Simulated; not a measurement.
**Ionisation of Hg: one atom, several choices of functional**

Aim: the ionisation energy of Hg ([Hg]) to Hg⁺ ([Xe] 4f14 5d10 6s1) for each choice of functional, and which comes nearest the tabulated value.

Program: a radial shooting solver on a logarithmic mesh, Libxc functionals. Level of theory: Dirac Kohn-Sham, spin-unpolarised, spherical densities, point nucleus. These are calculated values, not measurements, unless marked.

### 1 The atom as given

* element: mercury (Z = 80)
* charge: 0
* electrons: 80
* configuration: [Hg]
* ion: Hg⁺, [Xe] 4f14 5d10 6s1
* choices: LDA (Slater exchange, Perdew-Wang correlation); exchange-only B88; BP86; exchange-only LDA; PW91; LDA (Slater exchange, VWN5 correlation)

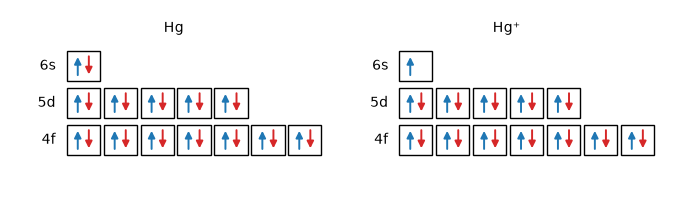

Occupation of the outer shells (arrows by Hund's rule).

### 2 LDA (Slater exchange, Perdew-Wang correlation): Hg

Input:

```text
Z 80
configuration [Hg]
relativity Dirac
functional lda,pw
spin unpolarised
j_filling energy
nucleus point
c 137.035999084
```

### 3 LDA (Slater exchange, Perdew-Wang correlation): Hg⁺

Changes since step 2:

```diff
@@ -1,3 +1,3 @@
 Z 80
-configuration [Hg]
+configuration [Xe] 4f14 5d10 6s1
 relativity Dirac
```

### 4 exchange-only B88: Hg

Input:

```text
Z 80
configuration [Hg]
relativity Dirac
functional b88,
spin unpolarised
j_filling energy
nucleus point
c 137.035999084
```

### 5 exchange-only B88: Hg⁺

Changes since step 4:

```diff
@@ -1,3 +1,3 @@
 Z 80
-configuration [Hg]
+configuration [Xe] 4f14 5d10 6s1
 relativity Dirac
```

### 6 BP86: Hg

Input:

```text
Z 80
configuration [Hg]
relativity Dirac
functional b88,p86
spin unpolarised
j_filling energy
nucleus point
c 137.035999084
```

### 7 BP86: Hg⁺

Changes since step 6:

```diff
@@ -1,3 +1,3 @@
 Z 80
-configuration [Hg]
+configuration [Xe] 4f14 5d10 6s1
 relativity Dirac
```

### 8 exchange-only LDA: Hg

Input:

```text
Z 80
configuration [Hg]
relativity Dirac
functional lda,
spin unpolarised
j_filling energy
nucleus point
c 137.035999084
```

### 9 exchange-only LDA: Hg⁺

Changes since step 8:

```diff
@@ -1,3 +1,3 @@
 Z 80
-configuration [Hg]
+configuration [Xe] 4f14 5d10 6s1
 relativity Dirac
```

### 10 PW91: Hg

Input:

```text
Z 80
configuration [Hg]
relativity Dirac
functional pw91,pw91
spin unpolarised
j_filling energy
nucleus point
c 137.035999084
```

### 11 PW91: Hg⁺

Changes since step 10:

```diff
@@ -1,3 +1,3 @@
 Z 80
-configuration [Hg]
+configuration [Xe] 4f14 5d10 6s1
 relativity Dirac
```

### 12 LDA (Slater exchange, VWN5 correlation): Hg

Input:

```text
Z 80
configuration [Hg]
relativity Dirac
functional lda,vwn5
spin unpolarised
j_filling energy
nucleus point
c 137.035999084
```

### 13 LDA (Slater exchange, VWN5 correlation): Hg⁺

Changes since step 12:

```diff
@@ -1,3 +1,3 @@
 Z 80
-configuration [Hg]
+configuration [Xe] 4f14 5d10 6s1
 relativity Dirac
```

What does the calculation give? Wanted: for each run, functional; E(Hg); Δ-SCF; −ε(HOMO); <r> HOMO; error.

As calculated:

| functional | E(Hg) (hartree) | Δ-SCF (eV) | −ε(HOMO) (eV) | <r> HOMO (bohr) | error (eV) |
| --- | --- | --- | --- | --- | --- |
| LDA (Slater exchange, Perdew-Wang correlation) | -19651.3611 | 11.053 | 7.139 | 2.679 | +0.62 |
| exchange-only B88 | -19658.8491 | 9.921 | 6.067 | 2.739 | -0.52 |
| BP86 | -19664.4162 | 10.885 | 7.007 | 2.684 | +0.45 |
| exchange-only LDA | -19642.9782 | 9.907 | 6.041 | 2.725 | -0.53 |
| PW91 | -19664.0005 | 10.784 | 6.904 | 2.694 | +0.35 |
| LDA (Slater exchange, VWN5 correlation) | -19651.3947 | 11.053 | 7.139 | 2.678 | +0.62 |

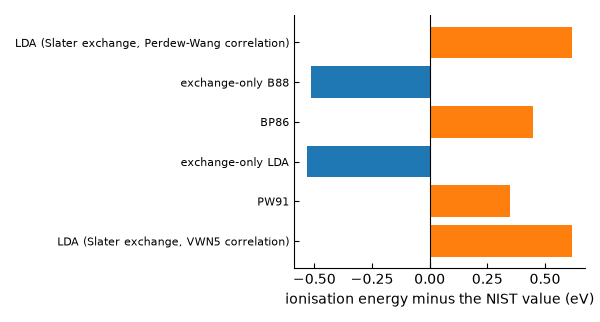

Each choice against the tabulated value.

**Reading.** The NIST Atomic Spectra Database lists 10.438 eV (measured). Nearest is PW91 (+0.35 eV off), farthest LDA (Slater exchange, VWN5 correlation) (+0.62 eV). The ionisation energies span 1.15 eV, the total energies of Hg 583 eV: most of the change in the total cancels in the difference. Spin polarisation and multiplet splitting are left out, so open shells lie too high by an amount that depends on their filling.

**Sources of the measured values.**

From NIST Atomic Spectra Database: ionisation energy of Hg 10.4375 eV.

Timing: 12 timed runs behind this took 0.17 to 0.19 s of wall time each (median 0.18 s), on one thread (processor not recorded).
